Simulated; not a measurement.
# Geometry relaxation of Si53O2 (part 1 of 5)

The run: geometry relaxation of Si53O2 (defect cell, 55 atoms in the cell). Method and program: DFT PBE, scalar-relativistic, plane waves, PAW, spin-polarised.

The structure derives from an entry of the Crystallography Open Database. Figures and captions count atoms from 1; the log counts them from 0 in places.

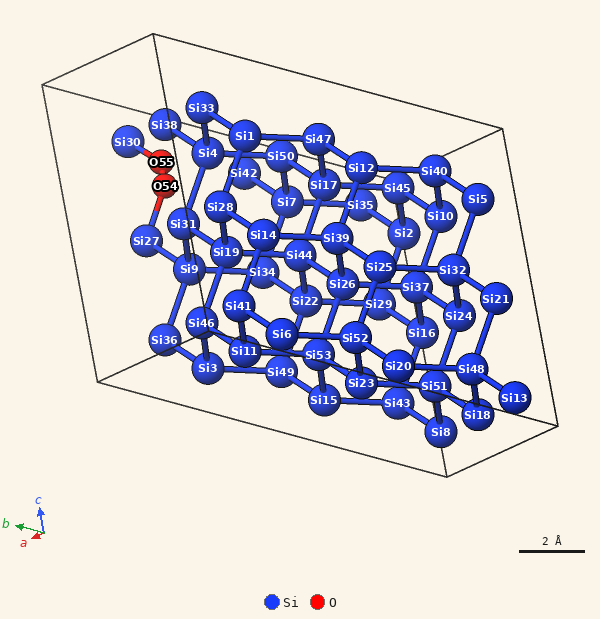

*The starting structure (ball-and-stick view of the cell of the calculation, seen at an oblique angle; atoms are numbered from 1 in the order of the input). An atom can appear more than once, as a periodic image.*

### Input
```yaml
crystal:
  lattice:
    - [-8.2045149714, 8.2045149714, 0.0]
    - [-8.2045149714, 0.0, 8.2045149714]
    - [0.0, 8.2045149714, 8.2045149714]
  atoms:
    - { symbol: Si, position: [0.0833333333, 0.75, 0.75] }
    - { symbol: Si, position: [0.75, 0.0833333333, 0.75] }
    - { symbol: Si, position: [0.75, 0.75, 0.0833333333] }
    - { symbol: Si, position: [0.4166666667, 0.75, 0.75] }
    - { symbol: Si, position: [0.0833333333, 0.0833333333, 0.75] }
    - { symbol: Si, position: [0.0833333333, 0.75, 0.0833333333] }
    - { symbol: Si, position: [0.75, 0.4166666667, 0.75] }
    - { symbol: Si, position: [0.75, 0.0833333333, 0.0833333333] }
    - { symbol: Si, position: [0.75, 0.75, 0.4166666667] }
    - { symbol: Si, position: [0.4166666667, 0.0833333333, 0.75] }
    - { symbol: Si, position: [0.4166666667, 0.75, 0.0833333333] }
    - { symbol: Si, position: [0.0833333333, 0.4166666667, 0.75] }
    - { symbol: Si, position: [0.0833333333, 0.0833333333, 0.0833333333] }
    - { symbol: Si, position: [0.0833333333, 0.75, 0.4166666667] }
    - { symbol: Si, position: [0.75, 0.4166666667, 0.0833333333] }
    - { symbol: Si, position: [0.75, 0.0833333333, 0.4166666667] }
    - { symbol: Si, position: [0.4166666667, 0.4166666667, 0.75] }
    - { symbol: Si, position: [0.4166666667, 0.0833333333, 0.0833333333] }
    - { symbol: Si, position: [0.4166666667, 0.75, 0.4166666667] }
    - { symbol: Si, position: [0.0833333333, 0.4166666667, 0.0833333333] }
    - { symbol: Si, position: [0.0833333333, 0.0833333333, 0.4166666667] }
    - { symbol: Si, position: [0.75, 0.4166666667, 0.4166666667] }
    - { symbol: Si, position: [0.4166666667, 0.4166666667, 0.0833333333] }
    - { symbol: Si, position: [0.4166666667, 0.0833333333, 0.4166666667] }
    - { symbol: Si, position: [0.0833333333, 0.4166666667, 0.4166666667] }
    - { symbol: Si, position: [0.4166666667, 0.4166666667, 0.4166666667] }
    - { symbol: Si, position: [0.8333333333, 0.8333333333, 0.5] }
    - { symbol: Si, position: [0.1666666667, 0.8333333333, 0.5] }
    - { symbol: Si, position: [0.8333333333, 0.1666666667, 0.5] }
    - { symbol: Si, position: [0.8333333333, 0.8333333333, 0.8333333333] }
    - { symbol: Si, position: [0.5, 0.8333333333, 0.5] }
    - { symbol: Si, position: [0.1666666667, 0.1666666667, 0.5] }
    - { symbol: Si, position: [0.1666666667, 0.8333333333, 0.8333333333] }
    - { symbol: Si, position: [0.8333333333, 0.5, 0.5] }
    - { symbol: Si, position: [0.8333333333, 0.1666666667, 0.8333333333] }
    - { symbol: Si, position: [0.8333333333, 0.8333333333, 0.1666666667] }
    - { symbol: Si, position: [0.5, 0.1666666667, 0.5] }
    - { symbol: Si, position: [0.5, 0.8333333333, 0.8333333333] }
    - { symbol: Si, position: [0.1666666667, 0.5, 0.5] }
    - { symbol: Si, position: [0.1666666667, 0.1666666667, 0.8333333333] }
    - { symbol: Si, position: [0.1666666667, 0.8333333333, 0.1666666667] }
    - { symbol: Si, position: [0.8333333333, 0.5, 0.8333333333] }
    - { symbol: Si, position: [0.8333333333, 0.1666666667, 0.1666666667] }
    - { symbol: Si, position: [0.5, 0.5, 0.5] }
    - { symbol: Si, position: [0.5, 0.1666666667, 0.8333333333] }
    - { symbol: Si, position: [0.5, 0.8333333333, 0.1666666667] }
    - { symbol: Si, position: [0.1666666667, 0.5, 0.8333333333] }
    - { symbol: Si, position: [0.1666666667, 0.1666666667, 0.1666666667] }
    - { symbol: Si, position: [0.8333333333, 0.5, 0.1666666667] }
    - { symbol: Si, position: [0.5, 0.5, 0.8333333333] }
    - { symbol: Si, position: [0.5, 0.1666666667, 0.1666666667] }
    - { symbol: Si, position: [0.1666666667, 0.5, 0.1666666667] }
    - { symbol: Si, position: [0.5, 0.5, 0.1666666667] }
    - { symbol: O, position: [0.7715250188, 0.7704601405, 0.6938045128], spin: 1.0 }
    - { symbol: O, position: [0.7720403519, 0.7669415861, 0.7752297174], spin: 1.0 }
  host:
    lattice:
      - [0.0, 2.7348383238, 2.7348383238]
      - [2.7348383238, 0.0, 2.7348383238]
      - [2.7348383238, 2.7348383238, 0.0]
    atoms:
      - { symbol: Si, position: [0.75, 0.75, 0.75] }
      - { symbol: Si, position: [0.5, 0.5, 0.5] }
basis:
  ecutwfc: 420
  xc_grid: 2
kpoints:
  mp_grid: { grid: [2, 2, 2], shift: [0.0, 0.0, 0.0] }
hamiltonian:
  xc: pbe
scf:
  occupations: { method: gaussian, width: 0.01 }
output:
  forces: true
  stress: false
  eigenvalues: true
  populations: true
  charged_corrections: { defect_position: [0.75, 0.75, 0.75] }
magnetization:
  spin_polarized: true
relax:
  adjacent_minimum: "off"
  f_tol: 0.025
  max_steps: 60
```

Run on 8 threads of Intel Xeon @ 2.50GHz (Skylake/Cascade Lake), 189 GiB of memory available, shared host.

Command:
```bash
dft run input.yaml --threads 8 --pin off --max-ram 22528MiB --backend cpu --events-out ev --progress --plain --runs-dir out
```

### Output
```
Engine: dft, x86_64-unknown-linux-gnu
Pseudopotentials: kind: paw
Pseudopotential: Si, paw, valence charge 4, recommended cutoff 420 eV (normal), Si.paw
Pseudopotential: O, paw, valence charge 6, recommended cutoff 420 eV (normal), O.paw
Functional definition: PBE
  parameter kappa = 0.804
  parameter beta = 0.06672455060314922
  exchange = pbe_x(kappa = kappa, mu = beta*pi^2/3)
  correlation = pbe_c(beta = beta)
Crystal: 55 atoms, lattice volume = 1104.559 Å³
Basis set: ecut = 420 eV, 21595 PW (Γ), exchange–correlation on 160×160×160 points (8 copies of the dense FFT grid, shifted against one another)
Bands: 168, of which v1, the nominal top of the filled ones, is band 112 counted from 1 (111 counted from 0)
Symmetry: 1 space group operations
Space group: P1 (ITA 1), of the structure as read, at distance tolerance 1.0e-4 Å
Magnetic group: BNS 1.1 (UNI 1), of the structure as read, at distance tolerance 1.0e-4 Å
k-points: 8
Non-local potential: Si, projectors of the file, l = 0: 2, l = 1: 2, l = 2: 2
Non-local potential: O, projectors of the file, l = 0: 2, l = 1: 2, l = 2: 1
PAW form: soft (Blöchl's): semilocal exchange-correlation on the pseudo side does not see the compensation charge
PAW one-centre angular grid: Si, 110 points (default); XC on 64 Gauss nodes
PAW one-centre angular grid: O, 110 points (default); XC on 64 Gauss nodes
Initial density: superposition of atomic densities (chi_scale 0.1, normalization cell, long waves 15 % of neutral atoms (reshape's long-wave potential 1.15 eV rms, cloud 1.77 Å wide))
Starting moments: Σ|m| = 2 μB on 2 of 55 sites
Initial wavefunctions: pseudopotential atomic-orbital guess
Functional: x = pbe(κ = 0.804, μ = 0.2195149727645171), c = pbe(β = 0.06672455060314922)
```

Timing: the PBE relaxation behind this (55 atoms in its input) took 20 min on 8 threads of Intel Xeon at 2.5 GHz (Skylake/Cascade Lake). The machine was shared, so the time is rough. The program was a development build.
